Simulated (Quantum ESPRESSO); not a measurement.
# Collinear magnetic orders of RbCo2Se2 with Quantum ESPRESSO

Wanted: the moments of RbCo2Se2 and the energy of each order that was tried.

Main program and level: Quantum ESPRESSO 7.5; PBEsol; plane waves with GBRV 1.5 PBEsol potentials, no spin-orbit coupling.

## 1. Starting point

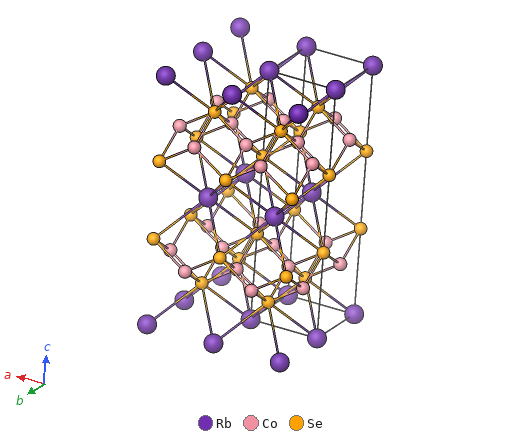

Start, viewed from a free direction; rubidium purple, cobalt pink, selenium orange. 2×2×1 cells are drawn. This picture shows the conventional cell, with its axes. Some periodic images of atoms are drawn too.

The cell comes from Materials Project 2023-11-01, a database of computed structures, and need not be the stable phase.

## 2. Run 1, typed as ferro ++

The signs are those of the starting moments on the seeded atoms, the atoms that are given a moment.

Input file pw.in:

```
&CONTROL
  calculation = 'scf'
  prefix = 'pwscf'
  outdir = './tmp'
  pseudo_dir = './pseudo'
  disk_io = 'nowf'
/
&SYSTEM
  ibrav = 0
  nat = 5
  ntyp = 3
  ecutwfc = 40
  ecutrho = 280
  nbnd = 40
  occupations = 'smearing'
  smearing = 'fd'
  degauss = 0.00367493
  nspin = 2
  starting_magnetization(1) = 0
  starting_magnetization(2) = 0.1765
  starting_magnetization(3) = 0
/
&ELECTRONS
  conv_thr = 1d-08
  electron_maxstep = 150
  mixing_beta = 0.3
/
ATOMIC_SPECIES
Rb     85.4678 rb_pbesol_v1.uspp.F.UPF
Co     58.9332 co_pbesol_v1.2.uspp.F.UPF
Se     78.9710 se_pbesol_v1.uspp.F.UPF
CELL_PARAMETERS angstrom
  -1.9587150000    1.9587150000    6.9761120000
   1.9587150000   -1.9587150000    6.9761120000
   1.9587150000    1.9587150000   -6.9761120000
ATOMIC_POSITIONS crystal
Rb      0.0000000000    0.0000000000    0.0000000000
Co      0.7500000000    0.2500000000    0.5000000000
Co      0.2500000000    0.7500000000    0.5000000000
Se      0.3440850000    0.3440850000    0.0000000000
Se      0.6559150000    0.6559150000    0.0000000000
K_POINTS automatic
8 8 8 0 0 0
```

Run with:

```sh
$ OMP_NUM_THREADS=1 mpirun -n 4 pw.x -nk 4 -in pw.in > pw.out
```

The log of the run:

```text
Program PWSCF v.7.5 starts

     Message from routine setup:
     using ibrav=0 with symmetry is DISCOURAGED, use correct ibrav instead

     K-points division:     npool     =       4
     Subspace diagonalization in iterative solution of the eigenvalue problem:

     G-vector sticks info
     --------------------
     sticks:   dense  smooth     PW     G-vecs:    dense   smooth      PW
     Sum        3069    1757    623                57063    24705    5223

     Using Slab Decomposition

     bravais-lattice index     =            0
     lattice parameter (alat)  =      14.1842  a.u.
     unit-cell volume          =     722.4579 (a.u.)^3
     number of atoms/cell      =            5
     number of atomic types    =            3
     number of electrons       =        55.00
     number of Kohn-Sham states=           40
     kinetic-energy cutoff     =      40.0000  Ry
     charge density cutoff     =     280.0000  Ry
     scf convergence threshold =      1.0E-08
     mixing beta               =       0.3000
     number of iterations used =            8  plain     mixing
     Exchange-correlation= SLA  PW   PSX  PSC
                           (   1   4  10   8   0   0   0)

     celldm(1)=  14.184188  celldm(2)=   0.000000  celldm(3)=   0.000000
     celldm(4)=   0.000000  celldm(5)=   0.000000  celldm(6)=   0.000000

     crystal axes: (cart. coord. in units of alat)
               a(1) = (  -0.260955   0.260955   0.929411 )
               a(2) = (   0.260955  -0.260955   0.929411 )
               a(3) = (   0.260955   0.260955  -0.929411 )

     reciprocal axes: (cart. coord. in units 2 pi/alat)
               b(1) = ( -0.000000  1.916039  0.537975 )
               b(2) = (  1.916039 -0.000000  0.537975 )
               b(3) = (  1.916039  1.916039  0.000000 )

     PseudoPot. # 1 for Rb read from file:
     rb_pbesol_v1.uspp.F.UPF
     Pseudo is Ultrasoft + core correction, Zval =  9.0
     Generated by new atomic code, or converted to UPF format
     Using radial grid of  881 points,  6 beta functions with:
                l(1) =   0
                l(2) =   0
                l(3) =   1
                l(4) =   1
                l(5) =   2
                l(6) =   2
     Q(r) pseudized with  8 coefficients,  rinner =    1.900   1.900   1.900
                                                       1.900   1.900

     PseudoPot. # 2 for Co read from file:
     co_pbesol_v1.2.uspp.F.UPF
     Pseudo is Ultrasoft + core correction, Zval = 17.0
     Generated by new atomic code, or converted to UPF format
     Using radial grid of  863 points,  6 beta functions with:
                l(1) =   0
                l(2) =   0
                l(3) =   1
                l(4) =   1
                l(5) =   2
                l(6) =   2
     Q(r) pseudized with  8 coefficients,  rinner =    1.200   1.200   1.200
                                                       1.200   1.200

     PseudoPot. # 3 for Se read from file:
     se_pbesol_v1.uspp.F.UPF
     Pseudo is Ultrasoft + core correction, Zval =  6.0
     Generated by new atomic code, or converted to UPF format
     Using radial grid of  877 points,  6 beta functions with:
                l(1) =   0
                l(2) =   0
                l(3) =   1
                l(4) =   1
                l(5) =   2
                l(6) =   2
     Q(r) pseudized with  8 coefficients,  rinner =    1.300   1.300   1.300
                                                       1.300   1.300

     atomic species   valence    mass     pseudopotential
     Rb                9.00    85.46780     Rb( 1.00)
     Co               17.00    58.93320     Co( 1.00)
     Se                6.00    78.97100     Se( 1.00)

     Starting magnetic structure
     atomic species   magnetization
     Rb              0.000
     Co              0.176
     Se              0.000

     16 Sym. Ops., with inversion, found

   Cartesian axes

     site n.     atom                  positions (alat units)
         1        Rb     tau(   1) = (   0.0000000   0.0000000   0.0000000  )
         2        Co     tau(   2) = (   0.0000000   0.2609550   0.4647055  )
         3        Co     tau(   3) = (   0.2609550   0.0000000   0.4647055  )
         4        Se     tau(   4) = (   0.0000000   0.0000000   0.6395928  )
         5        Se     tau(   5) = (   0.0000000   0.0000000   1.2192293  )

     number of k points=    59  Fermi-Dirac smearing, width (Ry)=  0.0037
                       cart. coord. in units 2pi/alat
        k(    1) = (   0.0000000   0.0000000   0.0000000), wk =   0.0019531
        k(    2) = (   0.2395049   0.2395049   0.0000000), wk =   0.0078125
        k(    3) = (   0.4790098   0.4790098   0.0000000), wk =   0.0078125
        k(    4) = (   0.7185146   0.7185146   0.0000000), wk =   0.0078125
        k(    5) = (  -0.9580195  -0.9580195   0.0000000), wk =   0.0039062
        [... 54 further k-points ...]

     Dense  grid:    57063 G-vectors     FFT dimensions: (  75,  75,  75)

     Smooth grid:    24705 G-vectors     FFT dimensions: (  60,  60,  60)

     Check: negative core charge=   -0.000014
     Generating pointlists ...
     new r_m :   0.1936 (alat units)  2.7455 (a.u.) for type    1
     new r_m :   0.1296 (alat units)  1.8380 (a.u.) for type    2
     new r_m :   0.1296 (alat units)  1.8380 (a.u.) for type    3

     Initial potential from superposition of free atoms

     starting charge      52.4941, renormalised to      55.0000

     negative rho (up, down):  3.596E-02 3.596E-02
     Starting wfcs are   44 randomized atomic wfcs

     Self-consistent Calculation

     iteration #  1     ecut=    40.00 Ry     beta= 0.30
     Davidson diagonalization with overlap
     ethr =  1.00E-02,  avg # of iterations =  3.8

     negative rho (up, down):  3.502E-02 3.505E-02

     total energy              =    -723.59944266 Ry
     estimated scf accuracy    <      33.83469534 Ry

     total magnetization       =     2.66 Bohr mag/cell
     absolute magnetization    =     3.25 Bohr mag/cell

     iteration #  2     ecut=    40.00 Ry     beta= 0.30
     Davidson diagonalization with overlap
     ethr =  1.00E-02,  avg # of iterations =  3.1

     negative rho (up, down):  3.373E-02 3.381E-02

     total energy              =    -734.34862013 Ry
     estimated scf accuracy    <      43.81404158 Ry

     total magnetization       =     0.16 Bohr mag/cell
     absolute magnetization    =     0.36 Bohr mag/cell

     iteration #  3     ecut=    40.00 Ry     beta= 0.30
     Davidson diagonalization with overlap
     ethr =  1.00E-02,  avg # of iterations =  2.0

     negative rho (up, down):  3.444E-02 3.446E-02

     total energy              =    -735.53254840 Ry
     estimated scf accuracy    <       5.83818782 Ry

     total magnetization       =     1.13 Bohr mag/cell
     absolute magnetization    =     1.22 Bohr mag/cell

     [... further iterations left out ...]

     iteration # 16     ecut=    40.00 Ry     beta= 0.30
     Davidson diagonalization with overlap
     ethr =  9.32E-10,  avg # of iterations =  3.6

     negative rho (up, down):  3.445E-02 3.443E-02

     total energy              =    -736.44258972 Ry
     estimated scf accuracy    <       0.00000033 Ry

     total magnetization       =     2.39 Bohr mag/cell
     absolute magnetization    =     2.47 Bohr mag/cell

     iteration # 17     ecut=    40.00 Ry     beta= 0.30
     Davidson diagonalization with overlap
     ethr =  6.02E-10,  avg # of iterations =  2.0

     negative rho (up, down):  3.445E-02 3.443E-02

     total energy              =    -736.44259005 Ry
     estimated scf accuracy    <       0.00000001 Ry

     total magnetization       =     2.39 Bohr mag/cell
     absolute magnetization    =     2.47 Bohr mag/cell

     iteration # 18     ecut=    40.00 Ry     beta= 0.30
     Davidson diagonalization with overlap
     ethr =  2.68E-11,  avg # of iterations =  3.8

     negative rho (up, down):  3.445E-02 3.443E-02

     total energy              =    -736.44259006 Ry
     estimated scf accuracy    <       0.00000002 Ry

     total magnetization       =     2.39 Bohr mag/cell
     absolute magnetization    =     2.47 Bohr mag/cell

     iteration # 19     ecut=    40.00 Ry     beta= 0.30
     Davidson diagonalization with overlap
     ethr =  2.68E-11,  avg # of iterations =  1.5

     negative rho (up, down):  3.445E-02 3.443E-02

     Magnetic moment per site  (integrated on atomic sphere of radius R)
     atom   1 (R=0.194)  charge=  7.8772  magn=  0.0200
     atom   2 (R=0.130)  charge= 15.3155  magn=  1.0637
     atom   3 (R=0.130)  charge= 15.3155  magn=  1.0637
     atom   4 (R=0.130)  charge=  3.3557  magn=  0.0426
     atom   5 (R=0.130)  charge=  3.3557  magn=  0.0426

     End of self-consistent calculation

     Number of k-points >= 100: set verbosity='high' to print the bands.

     the Fermi energy is     9.1017 ev

!    total energy              =    -736.44259007 Ry
     estimated scf accuracy    <          7.3E-10 Ry
     smearing contrib. (-TS)   =      -0.00230964 Ry
     internal energy E=F+TS    =    -736.44028043 Ry

     The total energy is F=E-TS. E is the sum of the following terms:
     one-electron contribution =    -680.64676804 Ry
     hartree contribution      =     361.48062900 Ry
     xc contribution           =    -136.69103711 Ry
     ewald contribution        =    -280.58310428 Ry

     total magnetization       =     2.39 Bohr mag/cell
     absolute magnetization    =     2.47 Bohr mag/cell

     convergence has been achieved in  19 iterations

=------------------------------------------------------------------------------=
   JOB DONE.
=------------------------------------------------------------------------------=
```

Run time: 2.8 min. Hardware: 4 MPI ranks of AMD EPYC 7R13 (Zen 3), shared host; peak memory 0.97 GiB.

Spin moment in the atom's sphere by atom:

```
atom  spin moment in the atom's sphere (μB)
 Rb1                                   0.02
 Co2                                   1.06
 Co3                                   1.06
 Se4                                   0.04
 Se5                                   0.04
```

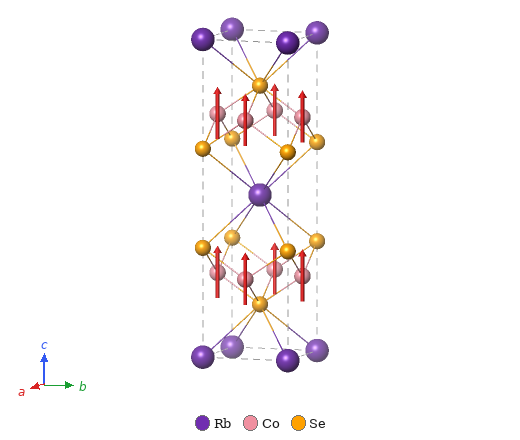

Spin moment in the atom's sphere as arrows, the longest 1.06 μB. Up and down stand for the sign. Arrows give size and sign along the axis of quantisation, drawn up and down the page. Some periodic images of atoms are drawn too.

Numbers from this step:

| Item | Value |
| --- | --- |
| smearing term TS | 0.03142 eV |
| magnetization | 2.39 μB |
| absolute magnetization | 2.47 μB |
| final state | ferromagnetic |

[end of part 1 of 3]

[Logs and program files are shortened in this print: banners, set-up blocks, solver, clock and traceback lines can be left out without a mark of their own.]

[Logs are printed without paths, hosts, clocks, repeated set-up lines and the standing remarks that a program may print on its own settings, such as how far it seeks lower states.]

[Hosts, paths, dates, database ids (printed as entryN), source tags and the programs' standing remarks are cut or masked in the printed files.]

[Where a cell is said to come from a database of computed structures, the database is the Materials Project.]
